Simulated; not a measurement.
# MoS2: convergence and level of theory in optics, part 2 of 2

Settings are changed, step by step, from a base run on MoS2.

DFT, PBE, plane-wave PAW, default files, scalar-relativistic, independent-particle optical response without local fields.

So far. Step 4 (Functional r2SCAN): The static polarisability goes from 7.34 to 6.76 Å, the least direct gap goes from 1.68 to 1.78 eV, the onset goes from 1.68 to 1.78 eV and the strongest peak goes from 2.85 to 3.02 eV, at 2.2 times the base run's time. Step 5 (Scissors of 0.5 eV): The static polarisability goes from 7.34 to 6.42 Å, the least direct gap goes from 1.68 to 2.18 eV, the onset goes from 1.68 to 2.18 eV and the strongest peak goes from 2.85 to 3.35 eV, at about the same cost.

## (7) Coarser mesh, 6×6×1 (continued)

The absorbance of the free sheet has structure finer than the step of the table below, so its rows give means over 0.5 eV, whole bins alone (the curve runs from 0 to 12 eV). Peaks (eV: height): base run 2.85: 29.4, 4.35: 18.9, 6.25: 16.3, 7.70: 9.85, 10.75: 18.6; coarser mesh, 6×6×1 2.85: 29.4, 4.35: 18.9, 6.25: 16.2, 7.70: 9.86, 10.75: 18.6.

The runs together. Absorbance of the free sheet against photon energy; means over each step:

```csv
photon energy (eV),base run (%),"coarser mesh, 6×6×1 (%)"
1.0,0,0
1.5,0.740,0.741
2.0,4.58,4.58
2.5,13.1,13.1
3.0,19.8,19.8
3.5,14.9,14.9
4.0,15.0,15.0
4.5,16.7,16.7
5.0,15.5,15.5
5.5,12.6,12.6
6.0,14.8,14.8
6.5,11.2,11.2
7.0,8.80,8.80
7.5,9.03,9.04
8.0,4.74,4.74
8.5,4.38,4.39
9.0,8.16,8.16
9.5,9.25,9.26
10.0,11.7,11.7
10.5,17.1,17.1
11.0,16.1,16.1
11.5,12.4,12.4
```

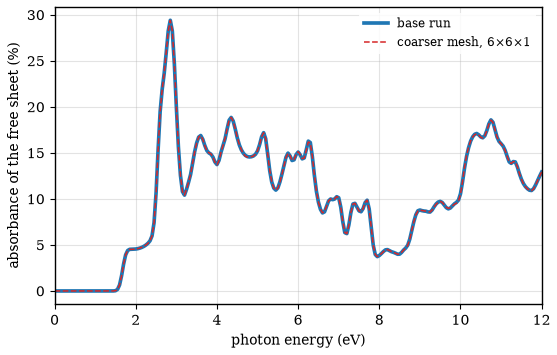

Absorbance of the free sheet, plotted against photon energy.

The static polarisability stays at 7.34 Å, the least direct gap stays at 1.68 eV, the onset stays at 1.68 eV and the strongest peak stays at 2.85 eV, in 61 % of the base run's time.

## (8) Uniaxial strain, x -2.0 %

Deforming the cell changes overlaps and with them gaps and oscillator strengths.

input.yaml reads:

```yaml
crystal:
  lattice:
    - [3.1210557521, 0.0, 0.0]
    - [1.560527876, 2.7580750693, 0.0]
    - [0.0, 0.0, 18.13]
  atoms:
    - { symbol: Mo, position: [0.6666666667, 0.6666666667, 0.4999990381] }
    - { symbol: S, position: [0.0, 0.0, 0.4138054324] }
    - { symbol: S, position: [0.0, 0.0, 0.5861945676] }
kpoints:
  mp_grid: { grid: [10, 10, 1] }
scf:
  occupations: { method: fixed }
hamiltonian:
  xc: pbe
  pseudopotentials: { kind: paw }
output:
  optics:
    e_range: [0, 12]
    de: 0.05
    sigma: 0.1
    nscf_kmesh: { grid: [18, 18, 1] }
    bands: { spectra_wanted_up_to: 12 }
```

Launch:

```bash
> dft run input.yaml --threads 4 --pin off --max-ram 8192MiB --backend cpu --events-out ev --progress --plain --runs-dir out
```

Numbers of over 12 decimals in the logs are rounded to 6 here.

The log of the run:

```text
[...]
Crystal: 3 atoms, lattice volume = 156.065 Å³
Basis set: ecut = 420 eV, 3037 PW (Γ)
Bands: 17, of which v1, the nominal top of the filled ones, is band 13 counted from 1 (12 counted from 0)
[...]
k-points: 31 of 100 (time reversal used)
[...]
SCF 1 converged in 10 iterations: F = -6762.798503 eV  dr2 = 5.45e-12
[...]
SCF converged after 10 iterations
Free energy (F): -6762.798503 eV
[...]
Fermi energy:    -0.450599 eV
[...]
(head of the table of spectra)
# eps_inf(xx yy zz) = 5.957122 6.039946 3.536753
# eps_inf_bands = all
# eps_inf_summed_bands(xx yy zz) = 5.929304 6.011958 3.510509
# eps_inf_completed(xx yy zz) = 5.957122 6.039946 3.536753
# k_sum = mesh_cells
# eps2_relative_error = 0.0007
# eps_inf_relative_error = 0.0039
# f_sum_n_eff(xx yy zz) = 19.278783 19.263685 19.475188 of n_electrons = 26.000000
# f_sum_n_eff_momentum_only(xx yy zz) = 20.745811 20.732911 20.903069
# n_bands = 38
# n_bands_set_by = photon_energy
# valid_up_to_ev = 15.198692
# evaluated_top_ev = 81.050000
# all_electron_strengths = true
# band_completion = completed
# lanczos_steps = 8
# wanted_up_to_ev = 12.000000
# change_inside_cells = 0.0007 (estimated)
```

It took 29 s on 4 threads of Intel Xeon Platinum 8559C (Emerald Rapids), shared host; peak memory 1.2 GiB.

This step gave:

| Property | Result |
| --- | --- |
| static polarisability along x | 7.152 Å |
| onset (0.5 % absorbance, or the direct gap if higher) | 1.772 eV |
| strongest absorbance peak | 2.799 eV |
| peak absorbance | 25.52 % |
| least direct gap on the mesh | 1.772 eV |
| spectra valid up to | 15.20 eV |
| program's estimate of the k-sum error in Im epsilon | 0.07 % |
| electrons in the f-sum | 19.28 |

The atoms keep their fractional positions in the strained cell; they aren't relaxed.

The static polarisability goes from 7.34 to 7.15 Å, the least direct gap goes from 1.68 to 1.77 eV, the onset goes from 1.68 to 1.77 eV and the strongest peak goes from 2.85 to 2.80 eV, at 2.0 times the base run's time.

## (9) Runs side by side

Missteps, static runs and runs along another axis are left out of this table.

Times are for 4 threads of Intel Xeon Platinum 8559C (Emerald Rapids), shared host. Results by setting:

```csv
no.,run,static polarisability along x (Å),"onset (0.5 % absorbance, or the direct gap if higher) (eV)",strongest absorbance peak (eV),time,memory (GiB)
1,spectrum,7.335,1.675,2.850,15 s,0.94
2,functional r2SCAN,6.759,1.779,3.025,33 s,1.3
3,scissors of 0.5 eV,6.422,2.175,3.349,15 s,0.94
4,"coarser mesh, 6×6×1",7.336,1.675,2.850,8.9 s,0.72
5,"uniaxial strain, x -2.0 %",7.152,1.772,2.799,29 s,1.2
```

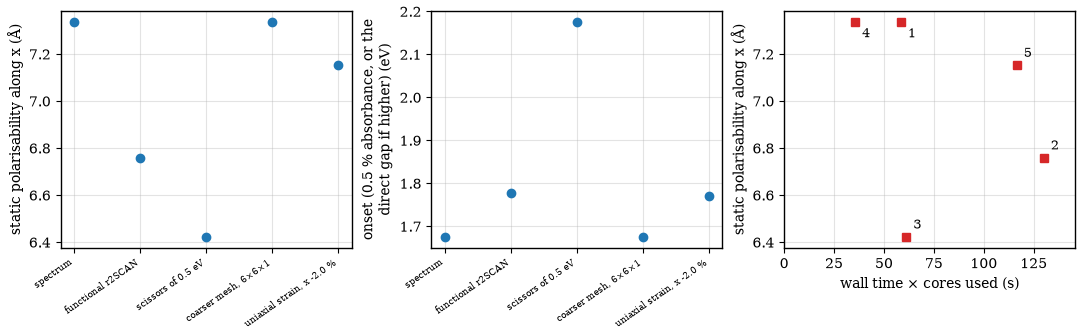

The series as plots; the last panel sets the first result against cost, with the runs numbered as in the table.

## (10) Summary of results

```yaml
static_polarisability_along_x: 7.34 Å
onset_0p5_absorbance_or_the_direct_gap_if_higher: 1.68 eV
strongest_absorbance_peak: 2.85 eV
peak_absorbance: 29.4 %
```

**Reading.** The static polarisability, missteps apart, moves most in “scissors of 0.5 eV” (-12 %), “functional r2SCAN” (-8 %) and “uniaxial strain, x -2.0 %” (-3 %). It changes by under 1 % in “coarser mesh, 6×6×1”. Lines 0.1 eV wide carry a tail of absorption under the direct gap, past the threshold already at 1.58 eV. Across the runs of step 9 the static polarisability along x runs from 6.42 Å (scissors of 0.5 eV) to 7.34 Å (coarser mesh, 6×6×1), while the wall time spans a factor of 3.7. Excitons and phonon-assisted transitions are missing, and so are local fields; PBE gaps are as a rule too small, which pulls the onset down and the polarisability up. In the base run ε includes the program's bounded estimate of what the bands above those summed add. In the base run the cell is 18.1 Å high, and the in-plane polarisability is (ε − 1) times that height over 4π; a run in another cell uses its own height.

[Logs are printed without paths, hosts, clocks, repeated set-up lines and the standing remarks that a program may print on its own settings, such as how far it seeks lower states.]

[Hosts, paths, dates, database ids (printed as entryN), source tags and the programs' standing remarks are cut or masked in the printed files.]
